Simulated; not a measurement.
# The cluster C₃Si: structure and electronic state

What does the cluster C₃Si look like as a singlet, and where do its frontier electrons sit?

Computed with an electronic-structure code, Gaussian basis. Level: RKS PBE0-D4/def2-TZVP.

The runs, in order: a search for the lowest solution at PBE0-D4/def2-SVP; a single point at PBE0-D4/def2-TZVP.

## 1. The relaxed structure

The singlet was relaxed beforehand with PBE-D4/def2-TZVP. At that level it is the lowest of the isomers that a small search found.

4 atoms, charge 0, spin multiplicity 1.

Atoms are counted from 1 here; the program's logs count them from 0.

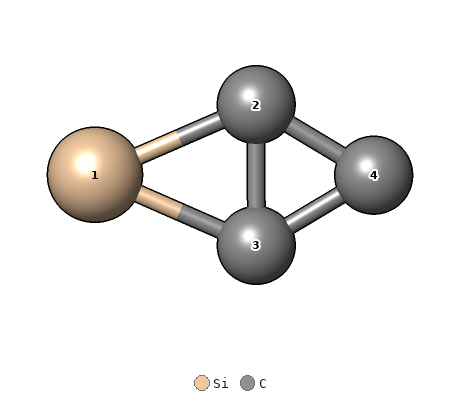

The structure; silicon light orange, carbon grey; atoms are numbered from 1 in the order of the file.

Bonds by kind at the end (by distance):

```
bond  count  shortest (Å)  longest (Å)
 C–C      3         1.443        1.486
C–Si      2         1.854        1.854
```

## 2. Searching for the lowest solution, PBE0-D4/def2-SVP

start.molden holds the orbitals of an earlier run on this state, given as this run's starting guess.

in.yaml

```yaml
crystal:
  periodic: [false, false, false]
  atoms:
    - {symbol: Si, position_ang: [-0.107626, -1.570486, -0.163316]}
    - {symbol: C, position_ang: [0.444723, 0.022759, 0.606140]}
    - {symbol: C, position_ang: [-0.428865, 0.206230, -0.582449]}
    - {symbol: C, position_ang: [0.091768, 1.341497, 0.139625]}
basis:
  gaussian: {orbitals: def2-SVP, initial_orbitals: start.molden}
hamiltonian: {xc: pbe0, dispersion: d4}
output: {orbitals: {seedname: orbitals}}
```

Started as:

```
$ dft run in.yaml --threads 4 --pin off --events-out ev --progress --plain --max-ram 3916MiB
```

What it wrote:

```text
Functional definition: PBE0
  name "PBE0"
  cite "Adamo & Barone, J. Chem. Phys. 110, 6158 (1999) doi:10.1063/1.478522"
  cite "Perdew, Burke & Ernzerhof, Phys. Rev. Lett. 77, 3865 (1996) doi:10.1103/PhysRevLett.77.3865"
  parent pbe
  parameter a = 0.25
  parameter kappa = 0.804
  parameter beta = 0.06672455060314922
  exchange = (1 - a)*pbe_x(kappa = kappa, mu = beta*pi^2/3) + a*exact_x
  correlation = pbe_c(beta = beta)
607 factors; integrals over basis functions are off by at most 8.7e-4 eV
mean field evaluation 1: about -10885.5251 eV, gradient 1.2e2 eV
mean field evaluation 2: about -10920.7334 eV, gradient 5.8e1 eV
mean field evaluation 4: about -10961.2335 eV, gradient 2.9e1 eV
mean field evaluation 8: about -10969.3035 eV, gradient 5.1e-1 eV
mean field evaluation 16: about -10969.1931 eV, gradient 6.5e0 eV
mean field -10969.30614601 eV, -403.1145656030 hartree, gradient 3.9e-5 eV, S^2 0.000000; 1 other end points of the search recorded, 0 dependent functions left out
reference -10969.30616336 eV, -403.1145662408 hartree; 16, 16 occupied and 44, 44 virtual orbitals, 607 factors
Total energy: -10969.39556616 eV, -403.1178517331 hartree
```

It took 0.55 s on 4 threads of Arm Neoverse V2, shared host.

Report: HOMO -6.78 eV, LUMO -3.96 eV.

## 3. Single point, PBE0-D4/def2-TZVP

Changes to in.yaml since step 2:

```diff
@@ -8,4 +8,5 @@
 basis:
-  gaussian: {orbitals: def2-SVP, initial_orbitals: start.molden}
+  gaussian: {orbitals: def2-TZVP, initial_orbitals: start.molden}
 hamiltonian: {xc: pbe0, dispersion: d4}
+scf: {omitted_lower_state_checks: [starts]}
 output: {orbitals: {seedname: orbitals}}
```

Launched as before.

What it wrote:

```text
Functional definition: PBE0
  name "PBE0"
  cite "Adamo & Barone, J. Chem. Phys. 110, 6158 (1999) doi:10.1063/1.478522"
  cite "Perdew, Burke & Ernzerhof, Phys. Rev. Lett. 77, 3865 (1996) doi:10.1103/PhysRevLett.77.3865"
  parent pbe
  parameter a = 0.25
  parameter kappa = 0.804
  parameter beta = 0.06672455060314922
  exchange = (1 - a)*pbe_x(kappa = kappa, mu = beta*pi^2/3) + a*exact_x
  correlation = pbe_c(beta = beta)
these checks for a lower state are left out or cut short: starts
808 factors; their error is unknown
mean field evaluation 1: about -10973.2680 eV, gradient 1.0e2 eV
mean field evaluation 2: about -10975.4925 eV, gradient 2.3e0 eV
mean field evaluation 4: about -10975.5466 eV, gradient 3.6e-1 eV
mean field evaluation 8: about -10975.5468 eV, gradient 1.5e-5 eV
mean field -10975.54679933 eV, -403.3439053825 hartree, gradient 1.5e-5 eV, S^2 0.000000; 0 other end points of the search recorded, 0 dependent functions left out
reference -10975.54682300 eV, -403.3439062523 hartree; 16, 16 occupied and 114, 114 virtual orbitals, 808 factors
Total energy: -10975.63622579 eV, -403.3471917445 hartree
Checks for a lower state left out: starts
```

Run time: 0.7 s. Hardware: 4 threads of Arm Neoverse V2, shared host.

Report: HOMO -6.86 eV, LUMO -3.91 eV.

Mulliken charges, from this run's orbitals:

```csv
atom,value (e)
Si1,0.34
C2,-0.10
C3,-0.10
C4,-0.15
```

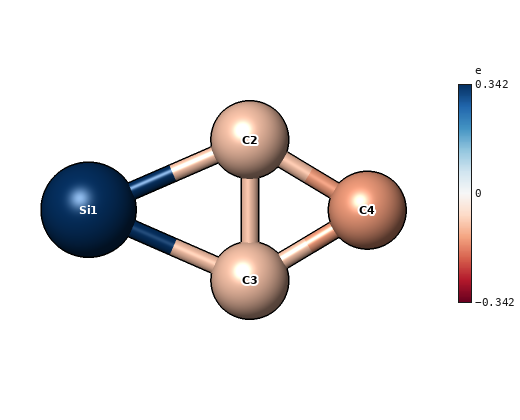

Mulliken charges, from this run's orbitals, as colours on the atoms.

Largest Mayer bond orders: C2–C4 1.15; C3–C4 1.15; C2–C3 1.05; Si1–C2 0.96; Si1–C3 0.96; Si1–C4 0.27.

Orbitals, density, ELF and potential are computed afterwards from the orbital file.

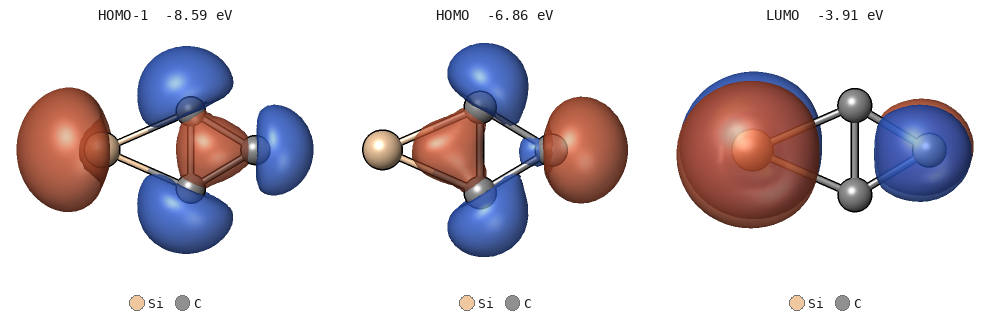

Frontier orbitals at PBE0-D4/def2-TZVP; each surface holds 70 % of the orbital's density, blue and red mark the sign.

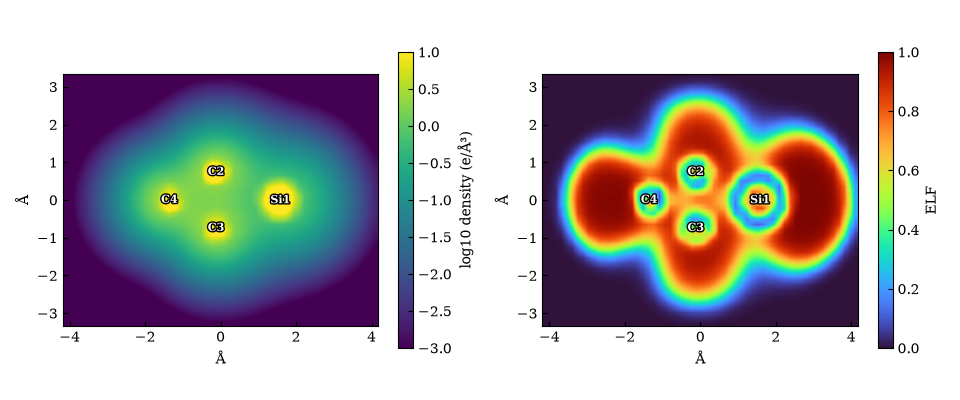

Density (left) and ELF (right) in a plane through or near 4 of the atoms.

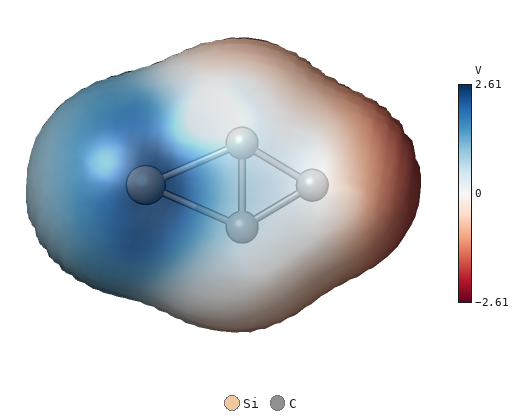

Electrostatic potential on the surface of density 0.002 e/bohr³; red is low, blue high. It runs from -1.79 V near C4 to 2.61 V near Si1.

## 4. Outcome

| quantity | value |
| --- | --- |
| point group | C2v |
| commonest bond | C–C, 3 of mean length 1.457 Å |
| HOMO, LUMO at PBE0-D4/def2-TZVP | -6.86, -3.91 eV |

What this shows: No usable vibrations, so a minimum isn't proven. The HOMO lies nearest to C4 46 %; C2, C3 about 24 % each and the LUMO to Si1 68 %; C4 22 %. Whether this spin is the lowest isn't tested here.
